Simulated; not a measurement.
# Phonon branches of Ni

Nickel (Ni), cubic, space group Fm3̄m (No. 225), with a = 3.518 Å. The phonons were computed with PBE from force constants that density-functional perturbation theory gave on 6 × 6 × 6 wavevectors (a plane-wave cutoff of 420 eV and 18 × 18 × 18 k-points), at the computed lattice constants. The density of states is smoothed a little.

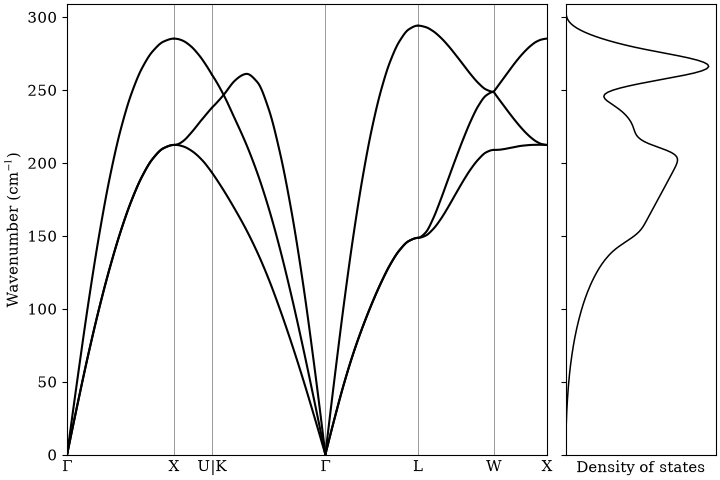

There is one atom in the primitive cell, so all three branches are acoustic. The top of the dispersion is 294 cm⁻¹, reached at L. The density of states peaks near 266 cm⁻¹; half of all modes lie below 202 cm⁻¹. Along Γ–X, for example, the two lowest branches coincide: they are the transverse acoustic pair, which reaches 212 cm⁻¹ at X. The slopes of the acoustic branches next to Γ give speeds of sound towards X of 3.7 km/s for the two transverse waves and 5.7 km/s for the longitudinal one.

The run is spin-polarised and ferromagnetic; other magnetic orders weren't compared here.

The run (DFPT phonons and electron-phonon coupling, PBE, spin-polarised, Ni, 1 atom, k-mesh 18×18×18, cutoff 420 eV, q-mesh 6×6×6, dense mesh 28×28×28) took 16 min on 4 threads of Intel Xeon Platinum 8488C (Sapphire Rapids), shared host.
